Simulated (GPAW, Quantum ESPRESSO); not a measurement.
# Near-edge structure at the Ti L₃ edge of TiS2 (P-3m1), part 3 of 5

Do two independent programs agree on the Ti L₃ edge of TiS2 (P-3m1)? The same cell and functional are run with XSpectra and with GPAW.

Quantum ESPRESSO 7.5 and GPAW 26.7.0; core-hole supercells, plane-wave PAW LDA.

So far. Step 2 (The field without a hole (Quantum ESPRESSO)): The mesh shows no gap, so the system is treated as a metal and the core electron is put at the Fermi level (neutral cell). Step 3 (Spectrum without a core hole, Ti atom 1 (Quantum …): Main maxima below 30 eV (height): 1.6 eV (5.14), 3.3 eV (3.64) and 9.5 eV (0.78). At an L edge the dipole rule selects empty d (and weakly s) states on the absorber, and the strong line at the onset measures the empty part of its d band.

The database entry behind the starting cell is an old determination (1949), so it need not match the best structure at ambient conditions.

## Step 8: Spectrum with XCH, Ti atom 1 (Quantum ESPRESSO)

Level of this step: X-ray absorption near-edge structure, plane-wave PAW LDA, one-electron final states by a Lanczos continued fraction (Quantum ESPRESSO).

The Lanczos recursion gives the spectrum without computing empty bands; each polarisation needs a run of its own on the full k mesh. xe0 is set between filled and empty states, and states below it are cut, here at the Fermi level, which holds the excited electron. The file of filecore holds the core orbital, taken from the hole-free data set.

xspectra.in reads:

```
&input_xspectra
   calculation='xanes_dipole', edge='L3'
   prefix='x', outdir='tmp', xiabs=1, xe0=5.9105
   xonly_plot=.false., x_save_file='xanes.sav'
   xniter=3000, xcheck_conv=20, xerror=0.005
   xcoordcrys=.false., xepsilon(1)=1, xepsilon(2)=0, xepsilon(3)=0
/
&plot
   xnepoint=413, xemin=-10, xemax=45, terminator=.true., cut_occ_states=.true.
   xgamma=0.4
/
&pseudos
   filecore='../Ti.wfc'
/
&cut_occ
   cut_desmooth=0.1, cut_stepl=0.05, cut_stepu=0.05, cut_ierror=1e-5
/
6 6 6 0 0 0
```

xspectra_1.in, as its differences from xspectra.in of step 8:

```diff
@@ -5,3 +5,3 @@
    xniter=3000, xcheck_conv=20, xerror=0.005
-   xcoordcrys=.false., xepsilon(1)=1, xepsilon(2)=0, xepsilon(3)=0
+   xcoordcrys=.false., xepsilon(1)=0, xepsilon(2)=1, xepsilon(3)=0
 /
```

xspectra_2.in, as its differences from xspectra_1.in of step 8:

```diff
@@ -5,3 +5,3 @@
    xniter=3000, xcheck_conv=20, xerror=0.005
-   xcoordcrys=.false., xepsilon(1)=0, xepsilon(2)=1, xepsilon(3)=0
+   xcoordcrys=.false., xepsilon(1)=0, xepsilon(2)=0, xepsilon(3)=1
 /
```

The run is started by

```console
> OMP_NUM_THREADS=1 mpirun --oversubscribe --bind-to none -np 4 xspectra.x -nk 4 -in xspectra.in > xspectra.out
```

Numbers of over 12 decimals in the logs are rounded to 6 here.

Output:

```text
     [... banner and references ...]
Reading input_file

     calculation: xanes_dipole

     xepsilon  [cartesian coordinates]:   1.000000   0.000000   0.000000

     xonly_plot: FALSE
        => complete calculation: Lanczos + spectrum plot

     filecore (core-wavefunction file): ../Ti.wfc

     main plot parameters:
        cut_occ_states: TRUE
        gamma_mode:  constant
        -> using xgamma [eV]:  0.40
        xemin [eV]: -10.00
        xemax [eV]:  45.00
        xnepoint:  413
        xe0 [eV]:   5.910500 (energy zero read in input file)

     WARNING: variable ef_r is obsolete

                      Reading SCF save directory: x.save

     tmp/x.save/

     Exchange-correlation= PZ
                           (   1   1   0   0   0   0   0)

     G-vector sticks info

                           Getting the Fermi energy

     From SCF save directory:
        ehomo [eV]:    6.2741 (highest occupied level)
        elumo [eV]:    6.2776 (lowest occupied level)
        ef    [eV]:    6.2741

     -> ef (in eV) will be written in x_save_file

                           Energy zero of the spectrum

     -> ef will NOT be used as energy zero of the spectrum
       (because xe0 read in input file)

     G-vector sticks info

     bravais-lattice index     =            0
     lattice parameter (alat)  =      12.5457  a.u.
     unit-cell volume          =    1549.8833 (a.u.)^3
     number of atoms/cell      =           12
     number of atomic types    =            3
     number of electrons       =        65.00
     number of Kohn-Sham states=           40
     kinetic-energy cutoff     =      40.0000  Ry
     charge density cutoff     =     330.0000  Ry
     Exchange-correlation= PZ
                           (   1   1   0   0   0   0   0)

     celldm(1)=  12.545671  celldm(2)=   0.000000  celldm(3)=   0.000000
     celldm(4)=   0.000000  celldm(5)=   0.000000  celldm(6)=   0.000000

     crystal axes: (cart. coord. in units of alat)
               a(1) = (  -0.513942   0.000000  -0.857825 )
               a(2) = (   0.513942   0.000000  -0.857825 )
               a(3) = (   0.513942  -0.890173   0.000000 )

     reciprocal axes: (cart. coord. in units 2 pi/alat)
               b(1) = ( -0.972873 -0.561688 -0.582869 )
               b(2) = (  0.972873  0.561688 -0.582869 )
               b(3) = (  0.000000 -1.123377 -0.000000 )

     PseudoPot. #1 for Ti:     Pseudo is Projector augmented-wave + core cor, Zval =  5.0

     PseudoPot. #2 for Ti:     Pseudo is Projector augmented-wave + core cor, Zval =  4.0

     ../pp/S.lda-nl-kjpaw.UPF
     Pseudo is Projector augmented-wave + core cor, Zval =  6.0
     Shape of augmentation charge: PSQ
     Using radial grid of 1151 points,  4 beta functions with:
                l(1) =   0
                l(2) =   0
                l(3) =   1
                l(4) =   1
     Q(r) pseudized with 0 coefficients

     atomic species   valence    mass     pseudopotential
     Ti0               5.00     1.00000     Ti( 1.00)
     Ti                4.00     1.00000     Ti( 1.00)
     S                 6.00     1.00000     S ( 1.00)

      4 Sym. Ops., with inversion, found

   Cartesian axes

     site n.     atom                  positions (alat units)
         1        Ti0    tau(   1) = (   0.0000000   0.0000000   0.0000000  )
         2        Ti     tau(   2) = (   0.2569709  -0.4450867   0.0000000  )
         3        Ti     tau(   3) = (   0.0000000   0.0000000  -0.8578250  )
         4        Ti     tau(   4) = (   0.2569709  -0.4450867  -0.8578250  )
         5        S      tau(   5) = (   0.7709128  -0.7418112  -1.0722813  )
         6        S      tau(   6) = (   0.5139419  -0.2967245  -1.0722813  )
         7        S      tau(   7) = (   0.2569709  -0.7418112  -1.0722813  )
         8        S      tau(   8) = (  -0.0000000  -0.2967245  -1.0722813  )
         9        S      tau(   9) = (   0.0000000  -0.5934490  -0.6433688  )
        10        S      tau(  10) = (  -0.2569709  -0.1483622  -0.6433688  )
        11        S      tau(  11) = (   0.5139419  -0.5934490  -0.6433688  )
        12        S      tau(  12) = (   0.2569709  -0.1483622  -0.6433688  )

     number of k points=   216  Marzari-Vanderbilt smearing, width (Ry)=  0.0150

     Number of k-points >= 100: set verbosity='high' to print them.

     Dense  grid:   156903 G-vectors     FFT dimensions: (  75,  75,  75)

     Smooth grid:    52983 G-vectors     FFT dimensions: (  54,  54,  54)

     The potential is recalculated from file :
     tmp/x.save/charge-density

     Starting wfcs are   68 atomic wfcs
     Checking if some PAW data can be deallocated...

               Reading core wavefunction file for the absorbing atom

     ../Ti.wfc successfully read

                              Attributing the PAW radii
                     for the absorbing atom [units: Bohr radius]

        PAW proj 1: r_paw(l= 0)= 4.12  (1.5*r_cut)
        PAW proj 2: r_paw(l= 0)= 4.12  (1.5*r_cut)
        PAW proj 3: r_paw(l= 1)= 4.12  (1.5*r_cut)
        PAW proj 4: r_paw(l= 1)= 4.12  (1.5*r_cut)
        PAW proj 5: r_paw(l= 2)= 3.45  (1.5*r_cut)
        PAW proj 6: r_paw(l= 2)= 3.45  (1.5*r_cut)

        NB: The calculation will not necessary use all these r_paw values.
            - For a edge in the electric-dipole approximation,
              only the r_paw(l=1) values are used.
            - For a K edge in the electric-quadrupole approximation,
              only the r_paw(l=2) values are used.

            - For a L2 or L3 edge in the electric-quadrupole approximation,

              all projectors (s, p and d) are used.

                          Starting XANES calculation
                     in the electric dipole approximation
     Method of calculation based on the Lanczos recursion algorithm
        - STEP 1: Construction of a kpoint-dependent Lanczos basis,
          in which the Hamiltonian is tridiagonal (each 'iter'
          corresponds to the calculation of one more Lanczos vector)
        - STEP 2: Calculation of the cross-section as a continued fraction
          averaged over the k-points.

     ... Begin STEP 1 ...

        Radial transition matrix element(s) used in the calculation of the
        initial vector of the Lanczos basis (|tilde{phi}_abs> normalized)
l =  2    Radial matrix element proj. ( 1)=    0.25747043
l =  2    Radial matrix element proj. ( 2)=    0.16835754
l =  0    Radial matrix element proj. ( 1)=    0.02274160
l =  0    Radial matrix element proj. ( 2)=    0.03425276
NB: the    54 k-point are not all listed below because npool=  4

               Lanczos Number                 1  of            4

        |-------------------------------------------------------------
        ! k-point #     1:  ( 0.0000,  0.0000, -0.0000),  0.0093,   1
        |-------------------------------------------------------------
        |   Norm of the initial Lanczos vector: 0.16930152E+00
        |   Estimated error at iter     20:   1.00901674
        |   Estimated error at iter     40:   0.32906066
        |   Estimated error at iter     60:   0.14310743
        |   Estimated error at iter     80:   0.16667727
        |   Estimated error at iter    100:   0.15086751
[...]
!   => CONVERGED at iter    360 with error=  0.00356152
        |-------------------------------------------------------------
        ! k-point #     2:  ( 0.0000, -0.1872, -0.0000),  0.0093,   1
        |-------------------------------------------------------------
        |   Norm of the initial Lanczos vector: 0.16930820E+00
[...]
|   Estimated error at iter    340:   0.00809117
        |   Estimated error at iter    360:   0.00538958
        |   Estimated error at iter    380:   0.01063724
        !   => CONVERGED at iter    400 with error=  0.00281024
        |-------------------------------------------------------------
     [... 213 further k-points ...]
        ! k-point #    54:  ( 0.1621, -0.8425, -0.2914),  0.0093,   1
        |-------------------------------------------------------------
        |   Norm of the initial Lanczos vector: 0.16930411E+00

     Results of STEP 1 successfully written in x_save_file
     x_save_file name:
     ->  xanes.sav
     x_save_file version:  2

     ... End STEP 1 ...

     ... Begin STEP 2 ...

     The spectrum is calculated using the following parameters:
        xe0 [eV]:    5.9105
        the occupied states are elimintate from the spectrum
        xemin [eV]: -10.00
        xemax [eV]:  45.00
        xnepoint:  413
        constant broadening parameter [eV]:    0.400
        Core level energy [eV]:  -453.8
         (from electron binding energy of neutral atoms in X-ray data booklet)

     Cross-section successfully written in xanes.dat

     ... End STEP 2 ...

                                END JOB XSpectra
```

Run time: 27 min. Hardware: 4 MPI ranks of Arm Neoverse V1, shared host; peak memory 0.21 GiB.

The Ti L₃ spectrum, Ti atom 1, excited-electron core hole (neutral cell) (energy from the energy zero of the input (xe0, at the border of filled and empty states); intensity scaled to a mean of 1 over the first 20 eV; the points at xe0, where the cut of filled states can leave a spike, are interpolated; polarised curves are means over the symmetry-equivalent atoms):

```tsv
E (eV)	isotropic	ε ⊥ c	ε ∥ c
-2.0	0.26	0.27	0.26
-0.5	1.50	1.49	1.50
1.0	4.31	4.77	3.39
2.5	4.17	3.88	4.74
4.0	0.68	0.67	0.71
5.5	0.21	0.21	0.21
7.0	0.33	0.36	0.28
8.5	0.56	0.59	0.51
10.0	0.58	0.57	0.60
11.5	0.53	0.52	0.56
13.0	0.38	0.40	0.35
14.5	0.29	0.29	0.28
16.0	0.31	0.31	0.32
17.5	0.32	0.31	0.33
19.0	0.32	0.32	0.32
20.5	0.41	0.39	0.45
22.0	0.42	0.41	0.44
23.5	0.43	0.46	0.39
25.0	0.42	0.41	0.43
26.5	0.48	0.49	0.47
28.0	0.52	0.54	0.48
29.5	0.46	0.45	0.49
31.0	0.40	0.38	0.44
```

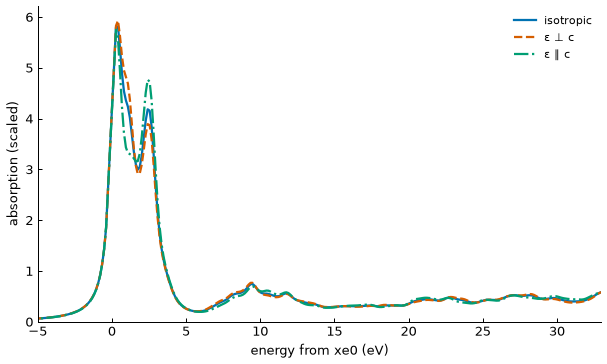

The Ti L₃ edge, Ti atom 1, excited-electron core hole (neutral cell): main maxima at 0.4, 2.4 and 9.5 eV.

Main maxima below 30 eV (height): 0.4 eV (5.81), 2.4 eV (4.18), 9.5 eV (0.74) and 27.1 eV (0.52). 

The total-energy difference is 456.11 eV. Two terms are added: -1.48 eV, since the hole is spin-paired here and a spin-polarised one costs that much less in the free atom (computed apart); −2.13 eV, a third of the tabulated L₂–L₃ splitting, since the scalar-relativistic hole is their mean. The photon energy is then 452.50 eV. The tabulated edge of the element is 453.8 eV. The functional leaves an error of a few eV in such absolute values.

## Step 9: Another broadening

The final state's lifetime shortens with energy, so measured features broaden above the edge; the saved Lanczos coefficients are redrawn with a width that grows.

xspectra_plot.in reads:

```
&input_xspectra
   calculation='xanes_dipole', edge='L3'
   prefix='x', outdir='tmp', xiabs=1, xe0=5.9105
   xonly_plot=.true., x_save_file='xanes.sav'
   xniter=3000, xcheck_conv=20, xerror=0.005
   xcoordcrys=.false., xepsilon(1)=1, xepsilon(2)=0, xepsilon(3)=0
/
&plot
   xnepoint=413, xemin=-10, xemax=45, terminator=.true., cut_occ_states=.true.
   gamma_mode='variable', gamma_energy(1)=4, gamma_energy(2)=25, gamma_value(1)=0.3, gamma_value(2)=2.5
/
&pseudos
   filecore='../Ti.wfc'
/
&cut_occ
   cut_desmooth=0.1, cut_stepl=0.05, cut_stepu=0.05, cut_ierror=1e-5
/
6 6 6 0 0 0
```

The run is started by

```console
> OMP_NUM_THREADS=1 xspectra.x -in xspectra_plot.in > xspectra_plot.out
```

Output:

```text
     [... banner and references ...]
Reading input_file
     -------------------------------------------------------------------------

     calculation: xanes_dipole

     xonly_plot: TRUE
        => only the spectrum plot

     main plot parameters:
        cut_occ_states: TRUE
        gamma_mode:  variable
        -> first, constant up to point ( 4.00, 0.30) [eV]
        -> then, linear up to point (25.00, 2.50) [eV]
        -> finally, constant up to xemax
        xemin [eV]: -10.00
        xemax [eV]:  45.00
        xnepoint:  413
[...]
xemin [eV]: -10.00
        xemax [eV]:  45.00
        xnepoint:  413
        energy-dependent broadening parameter:
         -> first, constant up to point ( 4.00, 0.30) [eV]
         -> then, linear up to point (25.00, 2.50) [eV]
         -> finally, constant up to xemax
        Core level energy [eV]:  -453.8
         (from electron binding energy of neutral atoms in X-ray data booklet)

     Cross-section successfully written in xanes.dat

     -------------------------------------------------------------------------
                                END JOB XSpectra
     -------------------------------------------------------------------------
[key lines of the parts left out:]
Fermi level [eV]:   6.2741
```

It took 26 s on 1 MPI rank; peak memory 0.07 GiB.

With a Lorentzian half width 0.3 eV up to 4 eV, rising linearly to 2.5 eV at 25 eV, the maxima are 0.3 eV (6.51), 2.5 eV (4.49) and 9.4 eV (0.60).

## Step 10: The field without a hole (GPAW)

The second program starts from its own ground state, on the same cell and functional.

scf.py reads:

```python
import numpy as np
from ase import Atoms
from ase.parallel import parprint, paropen
from gpaw import GPAW, PW, FermiDirac, Mixer, MixerDif, setup_paths
from gpaw.test import gen
setup_paths.insert(0, '.')
gen('Ti', name='nch2p', xcname='LDA', corehole=(2, 1, 0), write_xml=True)
from gpaw.mpi import world
world.barrier()

atoms = Atoms('TiS2',
    cell=[[3.412, 0, 0],
     [-1.706, 2.95487868, 0],
     [0, 0, 5.695]],
    scaled_positions=[[0, 0, 0],
     [0.66666667, 0.33333333, 0.75],
     [0.33333333, 0.66666667, 0.25]],
    pbc=True)
atoms.calc = calc = GPAW(legacy_gpaw=True, mode=PW(500, force_complex_dtype=True), xc='LDA', setups={0: 'nch2p'},
    kpts={'size': (8, 8, 5), 'gamma': True}, occupations=FermiDirac(0.05),
    charge=0, mixer=Mixer(0.1, 5, 50), maxiter=150,
    convergence={'density': 0.0001, 'eigenstates': 1e-6}, txt='scf.txt')
energy = atoms.get_potential_energy() + calc.get_reference_energy()
ef = calc.get_fermi_level()
out = dict(energy=energy, fermi=ef, forces=atoms.get_forces().tolist())
parprint(f'all-electron energy {energy:.4f} eV, Fermi level {ef:.4f} eV')
ev = np.array([[calc.get_eigenvalues(k, s) for k in range(len(calc.get_ibz_k_points()))] for s in range(calc.get_number_of_spins())])
out['homo'], out['lumo'], out['counts'] = ev[ev < ef].max(), ev[ev > ef].min(), sorted(set((ev < ef).sum((0, 2)).tolist()))
out['filled'] = (ev[:, 0] < ef).sum(1).tolist()
import json
with paropen('out.json', 'w') as f:
    json.dump(out, f)
```

The run is started by

```console
> OMP_NUM_THREADS=1 mpirun -n 4 gpaw python scf.py
```

Output:

```text
Input parameters:
  convergence: {density: 0.0001,
                eigenstates: 1e-06}
  kpts: {gamma: True,
         size: (8, 8, 5)}
  maxiter: 150
  mixer: {backend: pulay,
          beta: 0.1,
          method: separate,
          nmaxold: 5,
          weight: 50}
  mode: {ecut: 500.0,
         force_complex_dtype: True,
         name: pw}
  occupations: {fixmagmom: False,
                name: fermi-dirac,
[...]
4s(2) :    -0.168799     0.990650
3p(6) :    -1.425558     0.436626
4p(0) :    -0.056429     0.981035
3d(2) :    -0.164024     0.588737
*d    :     0.835976
--------------------------------

Diagonalizing with gridspacing h=0.050

state   all-electron     PAW
-------------------------------
3s:      -2.287902    -2.288205
3p:      -1.425558    -1.426242
3d:      -0.164024    -0.164519
*f:                    0.065395
-------------------------------
all-electron energy -44843.9412 eV, Fermi level 5.5994 eV
[key lines of the parts left out:]
Converged after 13 iterations.
Dipole moment: (-0.000000, 0.000000, -0.000000) |e|*Ang
Free energy:    -20.827754
Fermi level: 5.59940
```

The mesh shows no gap, so the system is treated as a metal and the core electron is put at the Fermi level (neutral cell).

[end of part 3 of 5]

[Banner, clock and machine lines of the logs are left out without a mark of their own.]

[Logs are printed without paths, hosts, clocks, repeated set-up lines and the standing remarks that a program may print on its own settings, such as how far it seeks lower states.]

[Hosts, paths, dates, database ids (printed as entryN), source tags and the programs' standing remarks are cut or masked in the printed files.]

[Lists of maxima count a maximum above −3 eV only where it reaches 4 % of the highest in the window and stands out from its surroundings by 2 % of it (1.5 % where it reaches 55 %); shoulders and weaker maxima are passed over, and of the rest the first, up to two pre-edge ones and the few strongest are named.]
